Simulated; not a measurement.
## Run report: YPb₃, geometry relaxation (part 1 of 2)

YPb₃ (P4/mmm, 4 atoms in the cell), computed with DFT r2SCAN, scalar-relativistic, plane waves, PAW, no spin polarisation.

The structure derives from an entry of the Crystallography Open Database. It belongs to a series of runs on one base structure; here: uniaxial strain along c, a, b and atoms relaxed: +1.0 %. Figures and captions count atoms from 1; the log counts them from 0 in places.

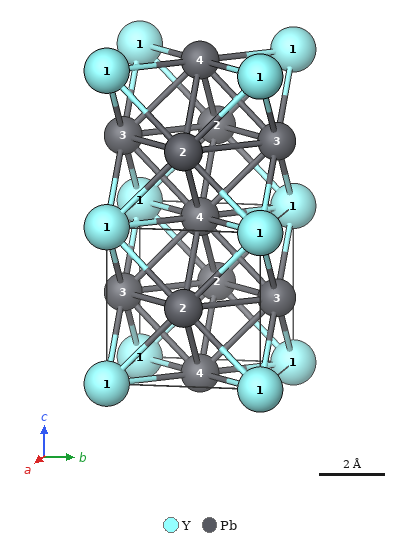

Fig. 1: The input geometry (ball-and-stick view of the cell of the calculation, repeated 1 × 1 × 2, seen slightly off an axis; atoms are numbered from 1 in the order of the input). An atom can appear more than once, as a periodic image. Near neighbours in the periodic cell (some may lie outside the picture): Y has 12 Pb at 3.43 to 3.45 Å; Pb has 8 Pb at 3.43 to 3.45 Å and 4 Y at 3.43 to 3.45 Å.

**The input**
```yaml
crystal:
  lattice:
    - [4.8489265579, 0.0, 0.0]
    - [0.0, 4.8489265579, 0.0]
    - [0.0, 0.0, 4.9096900486]
  atoms:
    - { symbol: "Y", position: [0.0, 0.0, 0.0] }
    - { symbol: Pb, position: [0.0, 0.5, 0.5] }
    - { symbol: Pb, position: [0.5, 0.0, 0.5] }
    - { symbol: Pb, position: [0.5, 0.5, 0.0] }
basis:
  ecutwfc: 500
kpoints:
  mp_grid: { grid: [12, 12, 12] }
hamiltonian:
  xc: r2scan
scf:
  occupations: { method: gaussian, width: 0.1 }
output:
  forces: true
  stress: true
  eigenvalues: true
relax:
  adjacent_minimum: "off"
  f_tol: 0.008
  max_steps: 40
  cell: { stress_tol: 0.015, fix: [c, angles] }
```

Hardware: 1 thread of Intel Xeon @ 2.50GHz (Skylake/Cascade Lake), 16 GiB of memory available, shared host.

Run as:
```bash
dft run input.yaml --threads 1 --pin off --max-ram 2560MiB --backend cpu --events-out ev --progress --plain --runs-dir out
```

**Output**
```
Engine: dft, x86_64-unknown-linux-gnu
Pseudopotentials: kind: paw
Pseudopotential: Y, paw, valence charge 11, recommended cutoff 500 eV (meta_gga), Y.paw
Pseudopotential: Pb, paw, valence charge 14, recommended cutoff 500 eV (meta_gga), Pb.paw
Functional definition: r2SCAN
  parameter k0 = 0.174
  parameter k1 = 0.065
  parameter a1 = 4.9479
  exchange = r2scan_x(k0 = k0, k1 = k1, a1 = a1)
  correlation = r2scan_c
Crystal: 4 atoms, lattice volume = 115.437 Å³
Basis set: ecut = 500 eV, 2945 PW (Γ), exchange–correlation on 144×144×144 points (64 copies of the dense FFT grid, shifted against one another)
Bands: 32, of which v1, the nominal top of the filled ones, is band 27 counted from 1 (26 counted from 0)
Symmetry: 16 space group operations
Space group: P4/mmm (ITA 123), of the structure as read, at distance tolerance 4.9e-5 Å
k-points: 196 of 1728
Non-local potential: Y, projectors of the file, l = 0: 3, l = 1: 2, l = 2: 2, l = 3: 1
Non-local potential: Pb, projectors of the file, l = 0: 2, l = 1: 2, l = 2: 2, l = 3: 2
PAW form: soft (Blöchl's): semilocal exchange-correlation on the pseudo side does not see the compensation charge
PAW frozen core: Y, regenerated for the run's functional (the file was generated under x = pbe(κ = 0.804, μ = 0.2195149727645171), c = pbe(β = 0.06672455060314922))
PAW frozen core: Pb, regenerated for the run's functional (the file was generated under x = pbe(κ = 0.804, μ = 0.2195149727645171), c = pbe(β = 0.06672455060314922))
PAW one-centre angular grid: Y, 590 points (default); XC on 160 Gauss nodes
PAW one-centre angular grid: Pb, 590 points (default); XC on 160 Gauss nodes
Initial density: superposition of atomic densities (neutral atoms: chi_scale 0, normalization atom), corrected by the library's trained network
Initial wavefunctions: pseudopotential atomic-orbital guess
Functional: x = r2scan, c = r2scan; τ floored in thin density (d = 2e-4 eV/Å³)
SCF iter   1: F=—  HF=-39623.768750 eV  |F-HF|=—  |Δ(HF+E_count)|=         —  Δρ=7.93e-3  dr2=1.42e-1  dr2_τ=1.32e-2  ethr=1.77e-3  ⟨swp⟩=6.8  Hψ=27323  notcnv=0
preconditioner: auto → Kerker (q_TF=auto, 2.396 Å⁻¹)  [metal: Δε(μ)=0.008 eV  Ē_g=16.716 eV  σ=0.100 eV  W_gap=0.04  n_scr=26 (ndim 8)  ℏωp=24.7 eV  f_vac=0.000  D(μ)=2.49/eV (n_scr^D=18)]
SCF iter   2: F=—  HF=-39623.791346 eV  |F-HF|=—  |Δ(HF+E_count)|=   2.26e-2  Δρ=4.35e-3  dr2=5.57e-2  dr2_τ=6.55e-4  ethr=2.68e-4  ⟨swp⟩=2.7  Hψ=11230  notcnv=0  defer=145
SCF iter   3: F=—  HF=-39623.781270 eV  |F-HF|=—  |Δ(HF+E_count)|=   1.01e-2  Δρ=8.79e-4  dr2=1.49e-3  dr2_τ=1.91e-4  ethr=1.05e-4  ⟨swp⟩=2.9  Hψ=11989  notcnv=0  defer=145
SCF iter   4: F=—  HF=-39623.781868 eV  |F-HF|=—  |Δ(HF+E_count)|=   5.98e-4  Δρ=3.13e-4  dr2=1.85e-4  dr2_τ=1.05e-5  ethr=2.81e-6  ⟨swp⟩=2.0  Hψ=7726  notcnv=0  defer=145
SCF iter   5: F=—  HF=-39623.781950 eV  |F-HF|=—  |Δ(HF+E_count)|=   8.26e-5  Δρ=9.09e-5  dr2=1.30e-5  dr2_τ=3.30e-7  ethr=3.49e-7  ⟨swp⟩=2.0  Hψ=7616  notcnv=0  defer=145
SCF iter   6: F=—  HF=-39623.781969 eV  |F-HF|=—  |Δ(HF+E_count)|=   1.86e-5  Δρ=3.01e-5  dr2=1.86e-6  dr2_τ=1.23e-8  ethr=2.46e-8  ⟨swp⟩=2.0  Hψ=7806  notcnv=0  defer=144
SCF iter   7: F=—  HF=-39623.781971 eV  |F-HF|=—  |Δ(HF+E_count)|=   1.72e-6  Δρ=1.13e-5  dr2=1.67e-7  dr2_τ=4.53e-9  ethr=3.51e-9  ⟨swp⟩=3.0  Hψ=11398  notcnv=0  defer=144
SCF iter   8: F=-39623.781971 eV  HF=-39623.781971 eV  |F-HF|=1.07e-8  |Δ(HF+E_count)|=   1.95e-7  Δρ=2.32e-6  dr2=9.60e-9  dr2_τ=1.17e-10  ethr=1.89e-10  ⟨swp⟩=9.8  Hψ=29607  notcnv=0
SCF 1 converged in 8 iterations: F = -39623.781971 eV  dr2 = 9.60e-9
  greatest PAW one-centre occupation: 0.995 electrons in one spin orbital (limit 2), on the Y atom at site 0 (counted from 0), in its partial waves of l = 0
relax step   1: F+E_penalty+E_count = -39623.78197073 eV  Δ(F+E_penalty+E_count) = +0.000e0 eV  max|allowed force component| = 1.252e-28 eV/Å  Δτ_max = 0.0000 Å  P = -0.270 GPa  Ω = 115.437 Å³  fix = [c, alpha, beta, gamma]  reactions: c -0.250 GPa  (8 SCF iters, dr2 threshold 1.00e-7 eV, accepted)
Crystal: 4 atoms, lattice volume = 114.764 Å³
Basis set: ecut = 500 eV, 2929 PW (Γ), exchange–correlation on 144×144×144 points (64 copies of the dense FFT grid, shifted against one another)
Initial density: handed on by an earlier stage of this run
Initial wavefunctions: those handed on with the density
iter 1 solved again at ethr=5.04e-7 eV; its pass at ethr=3.10e-3 eV (dr2=2.67e-4 eV) is discarded
SCF iter   1: F=—  HF=-39623.780002 eV  |F-HF|=—  |Δ(HF+E_count)|=         —  Δρ=2.91e-4  dr2=3.34e-4  dr2_τ=9.67e-4  ethr=5.04e-7  ⟨swp⟩=3.0  Hψ=36066  notcnv=0
preconditioner: auto → Kerker (q_TF=auto, 2.399 Å⁻¹)  [metal: Δε(μ)=0.005 eV  Ē_g=16.516 eV  σ=0.100 eV  W_gap=0.03  n_scr=26 (ndim 8)  ℏωp=24.8 eV  f_vac=0.000  D(μ)=2.52/eV (n_scr^D=18)]
SCF iter   2: F=—  HF=-39623.782555 eV  |F-HF|=—  |Δ(HF+E_count)|=   2.55e-3  Δρ=2.08e-4  dr2=1.92e-4  dr2_τ=1.01e-6  ethr=5.04e-7  ⟨swp⟩=2.0  Hψ=11493  notcnv=0
SCF iter   3: F=—  HF=-39623.782514 eV  |F-HF|=—  |Δ(HF+E_count)|=   4.09e-5  Δρ=7.11e-5  dr2=9.10e-6  dr2_τ=3.24e-6  ethr=3.61e-7  ⟨swp⟩=2.0  Hψ=7521  notcnv=0
SCF iter   4: F=—  HF=-39623.782519 eV  |F-HF|=—  |Δ(HF+E_count)|=   4.35e-6  Δρ=3.45e-5  dr2=2.24e-6  dr2_τ=6.35e-8  ethr=1.72e-8  ⟨swp⟩=2.0  Hψ=11292  notcnv=0
SCF iter   5: F=-39623.782519 eV  HF=-39623.782519 eV  |F-HF|=7.75e-8  |Δ(HF+E_count)|=   3.30e-7  Δρ=8.61e-6  dr2=1.17e-7  dr2_τ=3.53e-9  ethr=3.69e-10  ⟨swp⟩=4.5  Hψ=32540  notcnv=0
SCF 2 converged in 5 iterations: F = -39623.782519 eV  dr2 = 1.17e-7
relax step   2: F+E_penalty+E_count = -39623.78251915 eV  Δ(F+E_penalty+E_count) = -5.484e-4 eV  max|allowed force component| = 2.641e-28 eV/Å  Δτ_max = 0.0000 Å  P = +0.047 GPa  Ω = 114.764 Å³  energy of the carried Pulay correction = +3.777e-5 eV  fix = [c, alpha, beta, gamma]  reactions: c +0.065 GPa  (5 SCF iters, dr2 threshold 1.95e-7 eV, accepted)
Crystal: 4 atoms, lattice volume = 114.845 Å³
iter 1 solved again at ethr=7.00e-9 eV; its pass at ethr=3.10e-3 eV (dr2=3.71e-6 eV) is discarded
SCF iter   1: F=—  HF=-39623.782487 eV  |F-HF|=—  |Δ(HF+E_count)|=         —  Δρ=3.65e-5  dr2=4.63e-6  dr2_τ=1.40e-5  ethr=7.00e-9  ⟨swp⟩=3.0  Hψ=36118  notcnv=0
preconditioner: auto → Kerker (q_TF=auto, 2.398 Å⁻¹)  [metal: Δε(μ)=0.002 eV  Ē_g=16.521 eV  σ=0.100 eV  W_gap=0.01  n_scr=26 (ndim 8)  ℏωp=24.7 eV  f_vac=0.000  D(μ)=2.53/eV (n_scr^D=18)]
SCF iter   2: F=—  HF=-39623.782525 eV  |F-HF|=—  |Δ(HF+E_count)|=   3.77e-5  Δρ=2.63e-5  dr2=2.64e-6  dr2_τ=1.90e-8  ethr=7.00e-9  ⟨swp⟩=2.0  Hψ=11494  notcnv=0
SCF iter   3: F=—  HF=-39623.782524 eV  |F-HF|=—  |Δ(HF+E_count)|=   5.04e-7  Δρ=9.53e-6  dr2=1.91e-7  dr2_τ=5.57e-8  ethr=4.98e-9  ⟨swp⟩=2.0  Hψ=8088  notcnv=0
SCF iter   4: F=—  HF=-39623.782524 eV  |F-HF|=—  |Δ(HF+E_count)|=   3.44e-8  Δρ=3.67e-6  dr2=1.96e-8  dr2_τ=8.99e-10  ethr=3.61e-10  ⟨swp⟩=2.0  Hψ=11016  notcnv=0
SCF iter   5: F=-39623.782524 eV  HF=-39623.782524 eV  |F-HF|=5.38e-10  |Δ(HF+E_count)|=   2.14e-9  Δρ=7.30e-7  dr2=6.59e-10  dr2_τ=3.17e-11  ethr=6.91e-12  ⟨swp⟩=5.2  Hψ=23887  notcnv=0
SCF 3 converged in 5 iterations: F = -39623.782524 eV  dr2 = 6.59e-10
relax step   3: F+E_penalty+E_count = -39623.78252422 eV  Δ(F+E_penalty+E_count) = -5.065e-6 eV  max|allowed force component| = 6.695e-28 eV/Å  Δτ_max = 0.0000 Å  P = +0.009 GPa  Ω = 114.845 Å³  energy of the carried Pulay correction = +3.323e-5 eV  fix = [c, alpha, beta, gamma]  reactions: c +0.027 GPa  (5 SCF iters, dr2 threshold 3.66e-9 eV, accepted)
Initial wavefunctions: pseudopotential atomic-orbital guess (no wavefunctions were taken with the density)
iter 1 solved again at ethr=1.36e-8 eV; its pass at ethr=3.10e-3 eV (dr2=7.23e-6 eV) is discarded
SCF iter   1: F=—  HF=-39623.782491 eV  |F-HF|=—  |Δ(HF+E_count)|=         —  Δρ=4.49e-6  dr2=3.12e-9  dr2_τ=1.87e-8  ethr=1.36e-8  ⟨swp⟩=4.2  Hψ=48130  notcnv=0
preconditioner: auto → Kerker (q_TF=auto, 2.398 Å⁻¹)  [metal: Δε(μ)=0.002 eV  Ē_g=16.520 eV  σ=0.100 eV  W_gap=0.01  n_scr=26 (ndim 8)  ℏωp=24.7 eV  f_vac=0.000  D(μ)=2.53/eV (n_scr^D=18)]
SCF iter   2: F=—  HF=-39623.782492 eV  |F-HF|=—  |Δ(HF+E_count)|=   6.94e-7  Δρ=2.39e-6  dr2=1.00e-9  dr2_τ=9.25e-10  ethr=5.89e-12  ⟨swp⟩=3.0  Hψ=15542  notcnv=0
SCF iter   3: F=—  HF=-39623.782492 eV  |F-HF|=—  |Δ(HF+E_count)|=   2.11e-9  Δρ=2.02e-7  dr2=6.87e-11  dr2_τ=8.14e-12  ethr=1.90e-12  ⟨swp⟩=2.0  Hψ=11478  notcnv=0
SCF iter   4: F=—  HF=-39623.782492 eV  |F-HF|=—  |Δ(HF+E_count)|=  8.73e-11  Δρ=8.37e-8  dr2=1.27e-11  dr2_τ=8.95e-13  ethr=1.00e-12  ⟨swp⟩=1.0  Hψ=6275  notcnv=0
SCF iter   5: F=-39623.782492 eV  HF=-39623.782492 eV  |F-HF|=2.18e-11  |Δ(HF+E_count)|=    0.00e0  Δρ=1.66e-8  dr2=5.85e-13  dr2_τ=2.89e-14  ethr=1.00e-12  ⟨swp⟩=7.4  Hψ=29833  notcnv=0
SCF 4 converged in 5 iterations: F = -39623.782492 eV  dr2 = 5.85e-13
relax step   4: F+E_penalty+E_count = -39623.78249209 eV  Δ(F+E_penalty+E_count) = +3.213e-5 eV  max|allowed force component| = 5.582e-28 eV/Å  Δτ_max = 0.0000 Å  P = +0.008 GPa  Ω = 114.845 Å³  fix = [c, alpha, beta, gamma]  reactions: c +0.027 GPa  stress off target by 6.39e-4 GPa on what of the cell is left free  SCF on the basis re-selected at this cell (its energy is not comparable with the rows above)  (5 SCF iters)
```

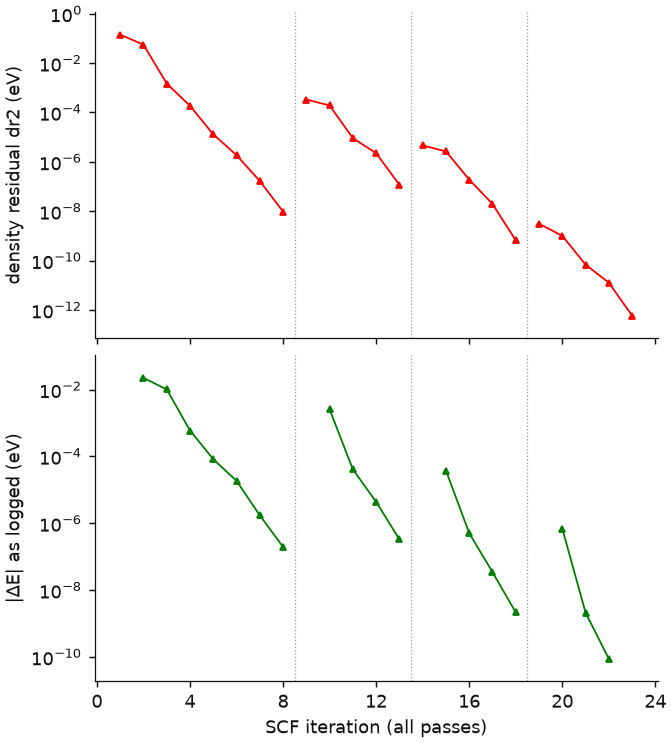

Fig. 2: Convergence of the self-consistent field: density residual dr2 and size of the energy change against the SCF iteration. The dotted lines part the SCF passes of the relaxation: geometry steps, rejected trials and re-solves on a re-selected basis. The passes take 8, 5, 5 and 5 iterations.

Time and hardware: the r2SCAN cell relaxation behind this (4 atoms in its input) took 4.7 min of wall time on one thread of Intel Xeon Platinum 8259CL (Skylake/Cascade Lake). The machine was shared, and the program was a development build.
